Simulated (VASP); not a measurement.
**EuAl2Si2: magnetic orders**

Wanted: the lowest of several collinear orders of EuAl2Si2. The start is a cell from a database of measured crystal structures.

Method: PBE, DFT+U (Eu f 6 eV), spin-polarised, from parallel moments; plane waves and PAW (Eu, Al, Si), in the first sound run; inputs show where later runs differ, in VASP 6.6.1.

## Step 1: Set-up

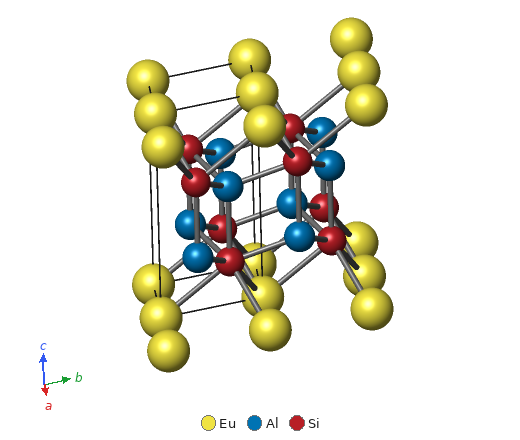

The starting structure, seen slightly off an axis (europium yellow, aluminium blue, silicon red). 2×2×1 cells are drawn. Bonds to atoms that aren't drawn are left out. Some periodic images of atoms are drawn too.

## Step 2: Magnetic order, 5 atoms, start order ferro

Each run starts from other signs of the moments at the same geometry and cutoff; gentle mixing helps it keep them. Any wave vector in a name is a fraction of the reciprocal vectors of the first cell as typed.

Input file INCAR:

```
SYSTEM = EuAl2Si2
PREC = Accurate
ENCUT = 420
EDIFF = 1E-06
NELM = 150
ISMEAR = -1
SIGMA = 0.1
LREAL = .FALSE.
ALGO = Normal
GGA = PE
NBANDS = 23
ISPIN = 2
MAGMOM = 7 0 0 0 0
LDAU = .TRUE.
LDAUTYPE = 2
LDAUL = 3 -1 -1
LDAUU = 6 0 0
LDAUJ = 0 0 0
LDAUPRINT = 1
LASPH = .TRUE.
LMAXMIX = 6
AMIX = 0.2
BMIX = 1E-04
AMIX_MAG = 0.8
BMIX_MAG = 1E-04
LORBIT = 11
LWAVE = .FALSE.
LCHARG = .TRUE.
KPAR = 4
```

Input file POSCAR:

```
EuAl2Si2
1.0
    4.1810000000      0.0000000000      0.0000000000
   -2.0905000000      3.6208522132      0.0000000000
    0.0000000000      0.0000000000      7.2590000000
Eu Al Si
1 2 2
Direct
    0.0000000000      0.0000000000      0.0000000000
    0.3333333333      0.6666666667      0.6298000000
    0.6666666667      0.3333333333      0.3702000000
    0.3333333333      0.6666666667      0.2617000000
    0.6666666667      0.3333333333      0.7383000000
```

Input file KPOINTS:

```
Automatic mesh
0
Gamma
12 12 6
0 0 0
```

Potentials, in the order of the species: Eu, Al and Si (PBE family, release 64).

Command:

```console
$ mpirun -np 4 vasp_std
```

What it wrote:

```text
[banner, memory and clock lines left out]
running    4 mpi-ranks, on    1 nodes
 distrk:  each k-point on    1 cores,    4 groups
 distr:  one band on    1 cores,    1 groups

 POSCAR found type information on POSCAR EuAlSi
 POSCAR found :  3 types and       5 ions
 LDA part: xc-table for (Slater+PW92), standard interpolation
 POSCAR, INCAR and KPOINTS ok, starting setup
 FFT: planning ... GRIDC
 FFT: planning ... GRID_SOFT
 FFT: planning ... GRID
 WAVECAR not read
 entering main loop
       N       E                     dE             d eps       ncg     rms          rms(c)
DAV:   1     0.164589361865E+03    0.16459E+03   -0.10303E+04 11611   0.336E+03
DAV:   2     0.355102219990E+01   -0.16104E+03   -0.14272E+03 13597   0.355E+02
DAV:   3    -0.226225305135E+02   -0.26174E+02   -0.25703E+02 14695   0.120E+02
DAV:   4    -0.248692265687E+02   -0.22467E+01   -0.22404E+01 17234   0.281E+01
DAV:   5    -0.250439392776E+02   -0.17471E+00   -0.17459E+00 16608   0.787E+00    0.329E+01
DAV:   6    -0.307011559093E+02   -0.56572E+01   -0.14651E+00 15378   0.286E+01    0.183E+01
DAV:   7    -0.306713170416E+02    0.29839E-01   -0.14706E+00 15970   0.308E+01    0.130E+01
DAV:   8    -0.306645906737E+02    0.67264E-02   -0.25244E-01 15409   0.106E+01    0.939E+00
DAV:   9    -0.306605880584E+02    0.40026E-02   -0.82364E-02 16087   0.232E+00    0.519E+00
DAV:  10    -0.306651883653E+02   -0.46003E-02   -0.19859E-02 14278   0.162E+00    0.287E+00
DAV:  11    -0.306628411413E+02    0.23472E-02   -0.17044E-02 15791   0.313E+00    0.103E+00
DAV:  12    -0.306612865243E+02    0.15546E-02   -0.49230E-03 13489   0.810E-01    0.656E-01
DAV:  13    -0.306612936720E+02   -0.71477E-05   -0.72908E-04 16861   0.311E-01    0.486E-01
DAV:  14    -0.306612558668E+02    0.37805E-04   -0.10408E-04 15003   0.920E-02    0.394E-01
DAV:  15    -0.306611899593E+02    0.65908E-04   -0.19215E-04 13798   0.110E-01    0.232E-01
DAV:  16    -0.306611995003E+02   -0.95410E-05   -0.76933E-05 14214   0.451E-02    0.140E-01
DAV:  17    -0.306611996201E+02   -0.11978E-06   -0.12711E-05 14976   0.549E-02    0.813E-02
DAV:  18    -0.306611996822E+02   -0.62192E-07   -0.25224E-06  9459   0.962E-03
   1 F= -.30661200E+02 E0= -.30649181E+02  d E =-.240364E-01  mag=     7.0067
```

Wall time 5.7 min (4 MPI ranks of AMD EPYC 7R43, shared host); peak memory 1.8 GiB; 23 min of CPU time.

Lines that name or quote the potential files are left out of all logs, and their timing lines are given in words.

Parts of OUTCAR (step 2):

```text
ion  position               nearest neighbor table
   1  0.000  0.000  0.000-   4 3.07   5 3.07   4 3.07   5 3.07   5 3.07   4 3.07
   2  0.333  0.667  0.630-   5 2.54   5 2.54   5 2.54   4 2.67   3 3.06   3 3.06   3 3.06
   3  0.667  0.333  0.370-   4 2.54   4 2.54   4 2.54   5 2.67   2 3.06   2 3.06   2 3.06
   4  0.333  0.667  0.262-   3 2.54   3 2.54   3 2.54   2 2.67   1 3.07   1 3.07   1 3.07
   5  0.667  0.333  0.738-   2 2.54   2 2.54   2 2.54   3 2.67   1 3.07   1 3.07   1 3.07

  LATTYP: Found a hexagonal cell.
 ALAT       =     4.1810000000
 C/A-ratio  =     1.7361875149

 Subroutine GETGRP returns: Found 12 space group operations
 (whereof 12 operations were pure point group operations)

The static configuration has the point symmetry D_3d.

 Found    100 irreducible k-points:

   k-points           NKPTS =    100   k-points in BZ     NKDIM =    100   number of bands    NBANDS=     23

   dimension x,y,z NGX =    28 NGY =   28 NGZ =   50
   dimension x,y,z NGXF=    56 NGYF=   56 NGZF=  100

   ENCUT  =  420.0 eV  30.87 Ry    5.56 a.u.   6.99  6.99 12.13*2*pi/ulx,y,z

   NELECT =      31.0000    total number of electrons

 k-points in reciprocal lattice and weights: Automatic mesh
   0.00000000  0.00000000  0.00000000       0.001
   0.08333333  0.00000000  0.00000000       0.007
   0.16666667 -0.00000000  0.00000000       0.007
   0.25000000 -0.00000000  0.00000000       0.007
   0.33333333 -0.00000000  0.00000000       0.007
   0.41666667 -0.00000000  0.00000000       0.007
   0.50000000 -0.00000000  0.00000000       0.003
   0.08333333  0.08333333  0.00000000       0.007
   0.16666667  0.08333333  0.00000000       0.014
[...]
0.33333333  0.25000000  0.50000000       0.014
   0.33333333  0.33333333  0.50000000       0.002

atom =   1  type =  1  l = 3

 onsite density matrix

spin component  1

  0.9704  0.0000 -0.0000 -0.0027 -0.0000  0.0000  0.0000
  0.0000  0.9676  0.0000  0.0000  0.0041  0.0000 -0.0000
 -0.0000  0.0000  0.9677 -0.0000  0.0000  0.0041  0.0000
 -0.0027  0.0000 -0.0000  0.9724 -0.0000 -0.0000  0.0000
 -0.0000  0.0041  0.0000 -0.0000  0.9677  0.0000 -0.0000
  0.0000  0.0000  0.0041 -0.0000  0.0000  0.9676  0.0000
  0.0000 -0.0000  0.0000  0.0000 -0.0000  0.0000  0.9733

spin component  2

  0.0009  0.0000 -0.0000  0.0008 -0.0000 -0.0000  0.0000
  0.0000  0.0020  0.0000 -0.0000 -0.0002 -0.0000  0.0000
 -0.0000  0.0000  0.0010 -0.0000 -0.0000 -0.0002  0.0000
  0.0008 -0.0000 -0.0000  0.0009 -0.0000 -0.0000  0.0000
 -0.0000 -0.0002 -0.0000 -0.0000  0.0010  0.0000 -0.0000
 -0.0000 -0.0000 -0.0002 -0.0000  0.0000  0.0020  0.0000
  0.0000  0.0000  0.0000  0.0000 -0.0000  0.0000  0.0006

 occupancies and eigenvectors

  o =  0.0002  v =  0.0000  0.0000  0.0000  0.0000  0.0000  0.0000  0.0000  0.7003 -0.0000  0.0000 -0.7139 -0.0000 -0.0000  0.0000      0.0000  0.0000  0.0000  0.0000  0.0000  0.0000  0.0000  0.0000  0.0000  0.0000  0.0000  0.0000  0.0000  0.0000
  o =  0.0006  v =  0.0000  0.0000  0.0000  0.0000  0.0000  0.0000  0.0000 -0.0000  0.0000 -0.0000 -0.0000  0.0000 -0.0000  1.0000      0.0000  0.0000  0.0000  0.0000  0.0000  0.0000  0.0000  0.0000  0.0000  0.0000  0.0000  0.0000  0.0000  0.0000
  o =  0.0009  v =  0.0000  0.0000  0.0000  0.0000  0.0000  0.0000  0.0000  0.0000  0.0000  0.9762  0.0000  0.0000  0.2169  0.0000      0.0000  0.0000  0.0000  0.0000  0.0000  0.0000  0.0000  0.0000  0.0000  0.0000  0.0000  0.0000  0.0000  0.0000
  o =  0.0009  v =  0.0000  0.0000  0.0000  0.0000  0.0000  0.0000  0.0000 -0.0000 -0.2169  0.0000  0.0000 -0.9762  0.0000  0.0000      0.0000  0.0000  0.0000  0.0000  0.0000  0.0000  0.0000  0.0000  0.0000  0.0000  0.0000  0.0000  0.0000  0.0000
  o =  0.0017  v =  0.0000  0.0000  0.0000  0.0000  0.0000  0.0000  0.0000  0.7139 -0.0000 -0.0000  0.7003  0.0000  0.0000  0.0000      0.0000  0.0000  0.0000  0.0000  0.0000  0.0000  0.0000  0.0000  0.0000  0.0000  0.0000  0.0000  0.0000  0.0000
  o =  0.0020  v =  0.0000  0.0000  0.0000  0.0000  0.0000  0.0000  0.0000  0.0000  0.0000  0.2169  0.0000 -0.0000 -0.9762 -0.0000      0.0000  0.0000  0.0000  0.0000  0.0000  0.0000  0.0000  0.0000  0.0000  0.0000  0.0000  0.0000  0.0000  0.0000
  o =  0.0020  v =  0.0000  0.0000  0.0000  0.0000  0.0000  0.0000  0.0000 -0.0000 -0.9762  0.0000 -0.0000  0.2169 -0.0000 -0.0000      0.0000  0.0000  0.0000  0.0000  0.0000  0.0000  0.0000  0.0000  0.0000  0.0000  0.0000  0.0000  0.0000  0.0000
  o =  0.9636  v =  0.0000  0.0000  0.7027 -0.0000 -0.0000 -0.7115 -0.0000  0.0000  0.0000  0.0000  0.0000  0.0000  0.0000  0.0000      0.0000  0.0000  0.0000  0.0000  0.0000  0.0000  0.0000  0.0000  0.0000  0.0000  0.0000  0.0000  0.0000  0.0000
  o =  0.9636  v = -0.0000  0.7115 -0.0000  0.0000 -0.7027  0.0000 -0.0000  0.0000  0.0000  0.0000  0.0000  0.0000  0.0000  0.0000      0.0000  0.0000  0.0000  0.0000  0.0000  0.0000  0.0000  0.0000  0.0000  0.0000  0.0000  0.0000  0.0000  0.0000
  o =  0.9685  v =  0.8169 -0.0000  0.0000  0.5768 -0.0000  0.0000 -0.0000  0.0000  0.0000  0.0000  0.0000  0.0000  0.0000  0.0000      0.0000  0.0000  0.0000  0.0000  0.0000  0.0000  0.0000  0.0000  0.0000  0.0000  0.0000  0.0000  0.0000  0.0000
  o =  0.9718  v =  0.0000  0.0000 -0.7115  0.0000  0.0000 -0.7027  0.0000  0.0000  0.0000  0.0000  0.0000  0.0000  0.0000  0.0000      0.0000  0.0000  0.0000  0.0000  0.0000  0.0000  0.0000  0.0000  0.0000  0.0000  0.0000  0.0000  0.0000  0.0000
  o =  0.9718  v =  0.0000 -0.7027 -0.0000  0.0000 -0.7115 -0.0000 -0.0000  0.0000  0.0000  0.0000  0.0000  0.0000  0.0000  0.0000      0.0000  0.0000  0.0000  0.0000  0.0000  0.0000  0.0000  0.0000  0.0000  0.0000  0.0000  0.0000  0.0000  0.0000
  o =  0.9733  v = -0.0000  0.0000 -0.0000  0.0000  0.0000 -0.0000 -1.0000  0.0000  0.0000  0.0000  0.0000  0.0000  0.0000  0.0000      0.0000  0.0000  0.0000  0.0000  0.0000  0.0000  0.0000  0.0000  0.0000  0.0000  0.0000  0.0000  0.0000  0.0000
  o =  0.9743  v = -0.5768  0.0000 -0.0000  0.8169  0.0000 -0.0000  0.0000  0.0000  0.0000  0.0000  0.0000  0.0000  0.0000  0.0000      0.0000  0.0000  0.0000  0.0000  0.0000  0.0000  0.0000  0.0000  0.0000  0.0000  0.0000  0.0000  0.0000  0.0000

 average (electrostatic) potential at core
       1 -35.8322       2 -75.5356       3 -75.5356       4 -83.6302       5 -83.6302

 E-fermi :   5.1346

 spin component 1
 k-point     1 :       0.0000    0.0000    0.0000
  band No.  band energies     occupation
    ...
     12       3.8359      1.00000
     13       3.9156      0.99999
     14       3.9938      0.99999
     15       3.9938      0.99999
     16       4.0604      0.99998
     17       5.3530      0.10113
     18       5.6170      0.00797
     19       5.6170      0.00797
     20       5.9709      0.00023
     21       6.1381      0.00004
    ...

 k-point     2 :       0.0833    0.0000    0.0000
  band No.  band energies     occupation
    ...
     13       3.9345      0.99999
     14       4.0024      0.99999
     15       4.0140      0.99999
     16       4.0750      0.99997
     17       4.9677      0.84144
     18       5.3396      0.11401
     19       5.3655      0.09038
     20       6.0337      0.00012
     21       6.4463      0.00000
     22       7.2223      0.00000
    ...

 k-point     3 :       0.1667   -0.0000    0.0000
  band No.  band energies     occupation
    ...
     15       4.0114      0.99999
     16       4.1036      0.99997
     17       4.2971      0.99977
     18       4.8811      0.92655
     19       5.0283      0.74317
     20       5.8959      0.00049
     21       6.8375      0.00000
     22       7.3791      0.00000
     23       7.4852      0.00000

 k-point     4 :       0.2500   -0.0000    0.0000
  band No.  band energies     occupation
    ...
     15       3.9952      0.99999
     16       4.1045      0.99997
     17       4.1139      0.99996
     18       4.4876      0.99845
     19       4.5848      0.99592
     20       5.5075      0.02344
     21       7.1526      0.00000
     22       7.3253      0.00000
     23       7.8166      0.00000

 k-point     5 :       0.3333   -0.0000    0.0000
  band No.  band energies     occupation
    ...
     15       3.9783      0.99999
     16       4.0513      0.99998
     17       4.1025      0.99997
     18       4.2295      0.99988
     19       4.2367      0.99987
     20       5.1470      0.46899
     21       7.0705      0.00000
     22       7.7883      0.00000
     23       8.0653      0.00000

 k-point     6 :       0.4167   -0.0000    0.0000
  band No.  band energies     occupation
    ...
     16       4.0357      0.99998
     17       4.0500      0.99998
     18       4.1044      0.99997
     19       4.1492      0.99995
     20       4.8929      0.91806
     21       6.9585      0.00000
     22       7.7546      0.00000
     23       8.4514      0.00000

  Total        0.2457281      0.2457281     -1.0494466      0.0000000     -0.0000000      0.0000000
  in kB        3.5825949      3.5825949    -15.3004135      0.0000000     -0.0000000      0.0000000
  external PRESSURE =      -2.7117412 kB  Pullay stress =       0.0000000 kB

  energy-cutoff  :      420.00
  volume of cell :      109.89
      direct lattice vectors                 reciprocal lattice vectors
     4.181000000  0.000000000  0.000000000     0.239177230  0.138089038  0.000000000
    -2.090500000  3.620852213  0.000000000     0.000000000  0.276178077  0.000000000
     0.000000000  0.000000000  7.259000000     0.000000000  0.000000000  0.137760022

 POSITION                                       TOTAL-FORCE (eV/Angst)
 -----------------------------------------------------------------------------------
      0.00000      0.00000      0.00000        -0.000000      0.000000      0.000000
     -0.00000      2.41390      4.57172         0.000000     -0.000000     -0.109511
      2.09050      1.20695      2.68728         0.000000      0.000000      0.109511
     -0.00000      2.41390      1.89968        -0.000000      0.000000      0.560139
      2.09050      1.20695      5.35932        -0.000000     -0.000000     -0.560139
 -----------------------------------------------------------------------------------
    total drift:                                0.000000      0.000000      0.000000

  FREE ENERGIE OF THE ION-ELECTRON SYSTEM (eV)
  ---------------------------------------------------
  free  energy   TOTEN  =       -30.6611996822 eV

  energy  without entropy=      -30.6371632973  energy(sigma->0) =      -30.64918149

 total charge
# of ion       s       p       d       f       tot
--------------------------------------------------
    1        2.037   5.763   0.324   6.787  14.912
    2        0.399   0.353   0.000   0.000   0.751
    3        0.399   0.353   0.000   0.000   0.751
    4        0.775   0.933   0.000   0.000   1.708
    5        0.775   0.933   0.000   0.000   1.708
--------------------------------------------------
tot          4.383   8.334   0.324   6.787  19.829

 magnetization (x)
# of ion       s       p       d       f       tot
--------------------------------------------------
    1       -0.013  -0.113   0.066   6.771   6.711
    2       -0.002  -0.004   0.000   0.000  -0.006
    3       -0.002  -0.004   0.000   0.000  -0.006
    4       -0.007  -0.016   0.000   0.000  -0.023
    5       -0.007  -0.016   0.000   0.000  -0.023
--------------------------------------------------
tot         -0.030  -0.153   0.066   6.771   6.654

[... 6 further parts left out ...]
```

The cell holds one magnetic atom, so no antiferromagnetic order fits into it.

Numbers from this step:

* electronic cycles: 18
* electrons: 31
* free energy (TOTEN): -30.66 eV
* energy at zero smearing: -30.65 eV
* Fermi energy: 5.135 eV
* moment of the cell, from the last line of the log: 7.01 μB
* metallic: yes

Spin moment in the PAW sphere by atom:

```csv
atom,spin moment in the PAW sphere (μB)
Eu1,6.71
Al2,-0.01
Al3,-0.01
Si4,-0.02
Si5,-0.02
```

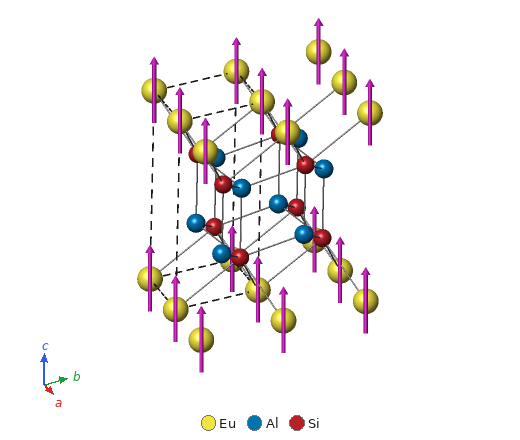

Spin moment in the PAW sphere as arrows, the longest 6.71 μB. Up and down stand for the sign. Arrows give size and sign along the axis of quantisation, drawn up and down the page. Bonds to atoms that aren't drawn are left out. 2×2×1 cells are drawn. Some periodic images of atoms are drawn too.

Force by atom:

```csv
atom,x (eV/Å),y (eV/Å),z (eV/Å),size
Eu1,0.000,0.000,0.000,0.000
Al2,0.000,0.000,-0.110,0.110
Al3,0.000,0.000,0.110,0.110
Si4,0.000,0.000,0.560,0.560
Si5,0.000,0.000,-0.560,0.560
```

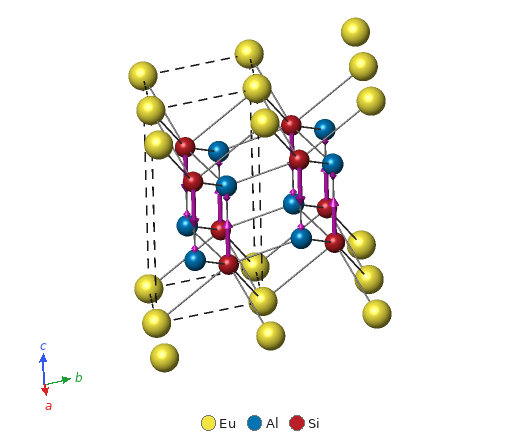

Force as arrows, the longest 0.560 eV/Å. Bonds to atoms that aren't drawn are left out. 2×2×1 cells are drawn. Some periodic images of atoms are drawn too.

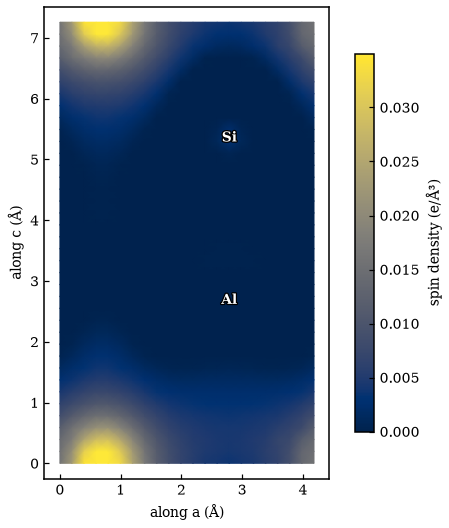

Spin density in the ac plane at fractional y = 0.333, with atoms of Al and Si within 0.2 Å of it.

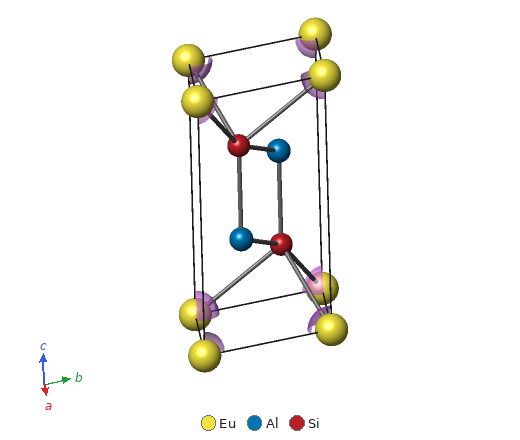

Surface of spin density = 1.7 e/Å³, which holds about 70 % of the integral of its size. Bonds to atoms that aren't drawn are left out.

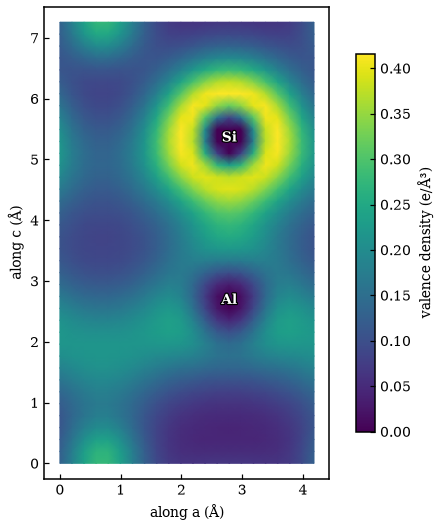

Valence density in the ac plane at fractional y = 0.333, with atoms of Al and Si within 0.2 Å of it. It is the smooth field of the valence electrons, not physical close to the nuclei.

The largest moment at the end is 6.71 μB, and the moments of the cell sum to 7.01 μB.

(Continued in part 2 of 3.)

[Lines on the potential files, build, host, timing and source positions are cut from VASP's logs without a mark.]

[Logs are printed without paths, hosts, clocks, repeated set-up lines and the standing remarks that a program may print on its own settings, such as how far it seeks lower states.]

[Hosts, paths, dates, database ids (printed as entryN), source tags and the programs' standing remarks are cut or masked in the printed files.]

[Runs that stopped without an error message from VASP are left out.]

[In band tables of VASP the shares of atoms and orbitals are scaled to a sum of 1 inside the atoms' spheres.]
